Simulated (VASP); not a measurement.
# Band structure of CdGeAs₂

CdGeAs₂ (space group I4̄2d, No. 122); a = 5.817 Å and c = 10.799 Å. The bands below were taken from an RPBE calculation by VASP (5 × 5 × 5 k-points). Dots are the computed points. Zero is the top of the valence band.

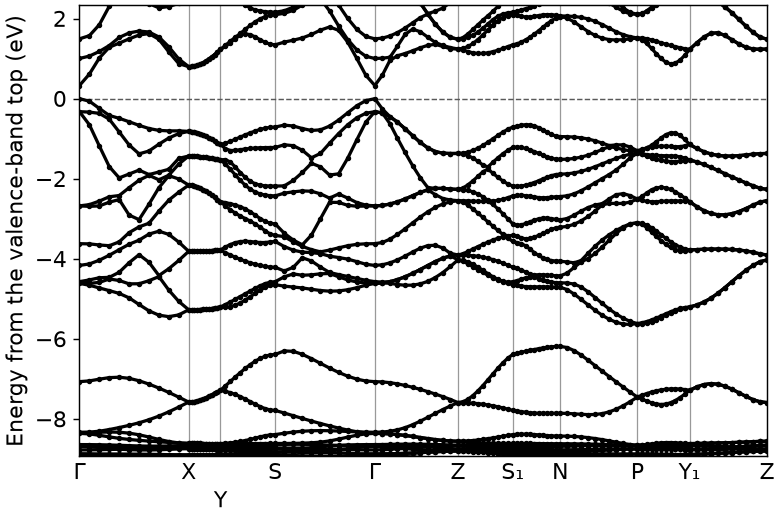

Both band edges lie at Γ on this path. The smallest gap on the path, 0.33 eV, is a vertical one to within 0.01 eV. The top valence bands (10 of them) reach down to −5.6 eV. RPBE as a rule gives too small a gap, so the measured one is probably larger. Spin–orbit coupling isn't included.

The run (VASP, SCF and bands, RPBE+D3(BJ), CdGeAs2, 8 atoms, k-mesh 5×5×5, cutoff 410 eV) took 7.1 min on 4 MPI ranks of Intel Xeon Platinum 8488C (Sapphire Rapids), shared host.
